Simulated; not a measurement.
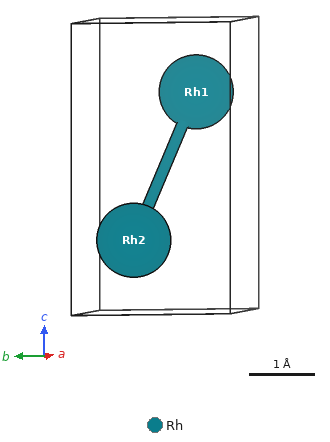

Figure 1. The input geometry (ball-and-stick view of the cell of the calculation, seen at an oblique angle; atoms are numbered from 1 in the order of the input). Near neighbours in the crystal (not all of them lie inside the picture): Rh has 12 Rh at 2.65 to 2.75 Å.

# Rh: single-point calculation

- system: Rh (P6₃/mmc, 2 atoms in the cell)
- method: DFT PBE, scalar-relativistic, plane waves, PAW, no spin polarisation

The structure derives from a Materials Project entry. It belongs to a series of runs on one base structure; here: strain -0.030 along x and y, +0.030 along z, atoms carried along. Figures and captions count atoms from 1; the log counts them from 0 in places.

The input
```yaml
crystal:
  lattice:
    - [2.649049671, 0.0, 0.0]
    - [-1.3245248355, 2.2941443109, 0.0]
    - [0.0, 0.0, 4.56134367]
  atoms:
    - { symbol: Rh, position: [0.6666666667, 0.3333333333, 0.75] }
    - { symbol: Rh, position: [0.3333333333, 0.6666666667, 0.25] }
basis:
  ecutwfc: 420
kpoints:
  mp_grid: { grid: [21, 21, 12] }
hamiltonian:
  xc: pbe
scf:
  occupations: { method: gaussian, width: 0.15 }
output:
  forces: true
  stress: true
  eigenvalues: true
```

Command:
```bash
dft run input.yaml --threads 1 --pin off --max-ram 1228MiB --backend cpu --events-out ev --progress --plain --runs-dir out
```

Log
```
Engine: dft, x86_64-unknown-linux-gnu
Pseudopotentials: kind: paw
Pseudopotential: Rh, paw, valence charge 17, recommended cutoff 420 eV (normal), Rh.paw
Functional definition: PBE
  parameter kappa = 0.804
  parameter beta = 0.06672455060314922
  exchange = pbe_x(kappa = kappa, mu = beta*pi^2/3)
  correlation = pbe_c(beta = beta)
Crystal: 2 atoms, lattice volume = 27.721 Å³
Basis set: ecut = 420 eV, 549 PW (Γ), exchange–correlation on 36×36×64 points (8 copies of the dense FFT grid, shifted against one another)
Bands: 21, of which v1, the nominal top of the filled ones, is band 17 counted from 1 (16 counted from 0)
Symmetry: 24 space group operations
Space group: P63/mmc (ITA 194), of the structure as read, at distance tolerance 3.0e-5 Å
k-points: 336 of 5292
Non-local potential: Rh, projectors of the file, l = 0: 3, l = 1: 2, l = 2: 2, l = 3: 1
PAW form: soft (Blöchl's): semilocal exchange-correlation on the pseudo side does not see the compensation charge
PAW one-centre angular grid: Rh, 590 points (default); XC on 64 Gauss nodes
Initial density: superposition of atomic densities (neutral atoms: chi_scale 0, normalization atom), corrected by the library's trained network
Initial wavefunctions: pseudopotential atomic-orbital guess
Functional: x = pbe(κ = 0.804, μ = 0.2195149727645171), c = pbe(β = 0.06672455060314922)
SCF iter   1: F=—  HF=-12805.644977 eV  |F-HF|=—  |Δ(HF+E_count)|=         —  Δρ=7.27e-3  dr2=2.36e-3  ethr=1.77e-3  ⟨swp⟩=4.7  Hψ=26663  notcnv=0
preconditioner: auto → Kerker (q_TF=auto, 2.823 Å⁻¹)  [metal: Δε(μ)=0.002 eV  Ē_g=7.469 eV  σ=0.150 eV  W_gap=0.01  n_scr=10 (ndim 8)  ℏωp=29.9 eV  f_vac=0.000  D(μ)=3.23/eV (n_scr^D=36)]
SCF iter   2: F=—  HF=-12805.647418 eV  |F-HF|=—  |Δ(HF+E_count)|=   2.44e-3  Δρ=3.98e-3  dr2=7.50e-4  ethr=6.94e-6  ⟨swp⟩=2.0  Hψ=12776  notcnv=0
SCF iter   3: F=—  HF=-12805.647957 eV  |F-HF|=—  |Δ(HF+E_count)|=   5.39e-4  Δρ=3.71e-4  dr2=1.42e-5  ethr=2.21e-6  ⟨swp⟩=2.2  Hψ=9429  notcnv=0
SCF iter   4: F=—  HF=-12805.647973 eV  |F-HF|=—  |Δ(HF+E_count)|=   1.60e-5  Δρ=1.38e-4  dr2=1.56e-6  ethr=4.17e-8  ⟨swp⟩=2.3  Hψ=10930  notcnv=0
iter 5 did not close the SCF: its close was put off for the readings that it lacked (scf_convergence_deferred on its scf_iter line)
SCF iter   5: F=-12805.647974 eV  HF=-12805.647974 eV  |F-HF|=4.05e-9  |Δ(HF+E_count)|=   1.17e-6  Δρ=1.82e-5  dr2=5.32e-8  ethr=4.60e-9  ⟨swp⟩=2.0  Hψ=9867  notcnv=0
SCF iter   6: F=-12805.647974 eV  HF=-12805.647974 eV  |F-HF|=1.06e-9  |Δ(HF+E_count)|=   9.89e-9  Δρ=4.35e-6  dr2=2.87e-9  ethr=1.56e-10  ⟨swp⟩=2.2  Hψ=25566  notcnv=0
the search or the solves at the SCF's close seem to have found levels that the self-consistency loop had missed (the run counts 1). By its estimate they hold under 1e-12 electrons; where the run keeps them, the occupations were computed again with them
SCF 1 converged in 6 iterations: F = -12805.647974 eV  dr2 = 2.87e-9
  greatest PAW one-centre occupation: 1.000 electrons in one spin orbital (limit 2), on the Rh atom at site 1 (counted from 0), in its partial waves of l = 0
SCF converged after 6 iterations
Free energy (F): -12805.647974 eV
Harris-Foulkes:  -12805.647974 eV  (|F-HF|=1.06e-9)
Internal energy: -12805.611628 eV  (E = F + TS)
E sigma→0 (E₀):  -12805.629801 eV
Entropy (-TS):   -0.036346 eV (-18.173 meV/atom)
Fermi energy:    22.201631 eV
--- Per-component energies (eV) ---
  E_band       = -176.579446
  E_kinetic    = 1147.033029
  E_local      = -3151.834582  (includes V_loc(G=0)·N_el)
  E_nonlocal   = 709.418554
  E_hartree    = 1109.200578
  E_xc         = -443.927813
  E_vxc        = -557.320474  (∫ρ·V_xc dr)
  E_paw        = -7173.900261  (= ΣΔE_a)
  E_vpaw       = -542.280928  (= ΣTr[D̂ρ^β])
  E_aug_tail   = 0.001676  (compensation charges beyond the density's cutoff)
  E_ewald      = -5001.602809
  E_smearing   = -0.036346  (= −TS)
  E_closure    = 0.000000  (closes the sum)
  Σ components = -12805.647974   (vs F -12805.647974, Δ=0.00e0)
--- Forces (eV/Å), atoms counted from 1 ---
  atom   1  Rh     0.00000000    -0.00000000     0.00000000
  atom   2  Rh     0.00000000     0.00000000     0.00000000
  max |Σ_I F_I| component: 4.63e-18 eV/Å
--- Stress (GPa, compression-positive) ---
       11.555094       0.000000       0.000000
        0.000000      11.555094       0.000000
        0.000000       0.000000      -6.297947
  P = ⅓ Tr σ = 5.6041 GPa (56.041 kbar)
--- Band table (eV; the first three rows and the last of 336) ---
  k-point 0: bands = ["-56.6710", "-56.5847", "-24.7802", "-24.2124", "-24.2124", "-24.1607", "-24.1400", "-24.1400", "14.2608", "16.0829", "18.7079", "19.2483", "19.2483", "19.6542", "19.6542", "20.7870", "20.7870", "22.3863", "22.4208", "22.4208", "29.8976"]
  k-point 1: bands = ["-56.6695", "-56.5862", "-24.7699", "-24.2111", "-24.2111", "-24.1716", "-24.1412", "-24.1412", "14.3247", "16.0947", "18.6897", "19.2361", "19.2361", "19.6338", "19.6338", "20.8363", "20.8363", "22.1387", "22.4107", "22.4107", "30.2262"]
  k-point 2: bands = ["-56.6652", "-56.5905", "-24.7398", "-24.2075", "-24.2075", "-24.2034", "-24.1449", "-24.1449", "14.5120", "16.1255", "18.6409", "19.2080", "19.2080", "19.5769", "19.5769", "20.9727", "20.9727", "21.5124", "22.3767", "22.3767", "31.0951"]
  k-point 335: bands = ["-56.5254", "-56.5254", "-24.7105", "-24.7105", "-24.6295", "-24.6295", "-24.2890", "-24.2890", "17.5569", "17.5569", "18.0410", "18.0410", "19.1000", "19.1000", "20.2956", "20.2956", "22.5008", "22.5008", "30.0318", "30.0318", "32.0152"]
```

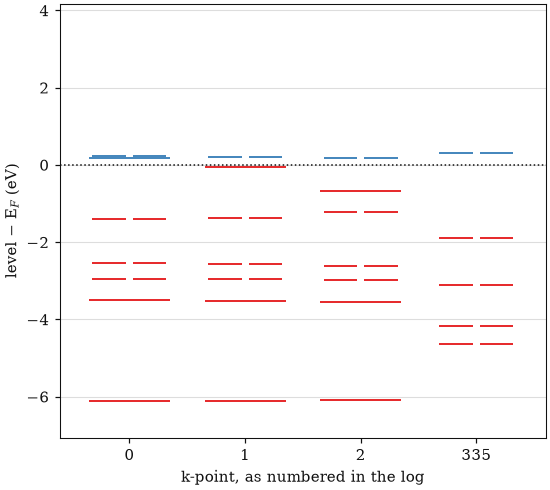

Figure 2. Kohn–Sham levels near the Fermi level (dotted) at the few k-points that the log prints; levels within 0.02 eV of each other stand side by side. The system is metallic on the full mesh.

Summary

```json
{"quantity": "outcome", "value": "converged"}
{"quantity": "space group (tolerance 0.01 Å)", "value": "P6₃/mmc (194)"}
{"quantity": "electrons treated", "value": "34"}
{"quantity": "free energy", "value": "−12805.6480 eV"}
{"quantity": "Fermi energy", "value": "22.202 eV"}
{"quantity": "gap on the k-point mesh", "value": "none (metallic)"}
{"quantity": "pressure", "value": "5.60 GPa"}
{"quantity": "largest force (length of the vector)", "value": "under 0.001 eV/Å"}
{"quantity": "hardware", "value": "1 thread of an x86-64 CPU, shared host"}
{"quantity": "wall time", "value": "14 s"}
{"quantity": "peak memory", "value": "0.48 GiB"}
```
